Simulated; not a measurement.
# Phonons of AlRu under compression and expansion

AlRu (space group Pm3̄m, No. 221), a = 2.976 Å. Phonons computed with PBEsol in the unnamed code at this volume V and at 0.97 and 1.03 V.

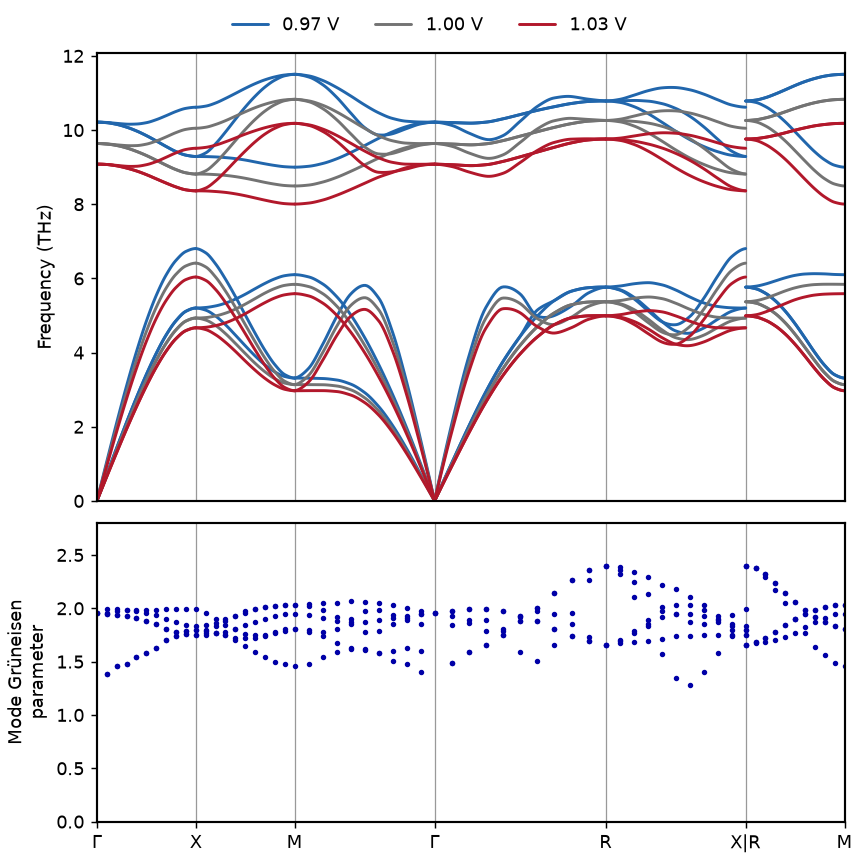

From 97 to 103 % of the volume the highest frequency goes from 11.50 THz to 10.18 THz. Every branch softens as the crystal expands. The lower panel gives the mode Grüneisen parameters, −d ln ω / d ln V, one dot for each branch and wavevector. Their median on this path is 1.87.

Wall times in the study that this comes from, which may hold more runs than are used here (unnamed code, PBEsol, AlRu, 2 atoms, cutoff 420 eV), all on 4 threads of Arm Neoverse V1, shared host:

| run | k-mesh | q-mesh | runs | wall time |
| --- | --- | --- | --- | --- |
| SCF | 6×6×6 | – | 1 | 1.4 s |
| cell relaxation | 14×14×14 | – | 1 | 3.2 s |
| cell relaxation | 16×16×16 | – | 1 | 3.6 s |
| DFPT phonons | 16×16×16 | – | 1 | 9.5 s |
| DFPT phonons | 16×16×16 | 4×4×4 | 3 | 4.3 to 5.3 min each |
| SCF | 16×16×16 | – | 2 | 0.99 to 1.1 s each |
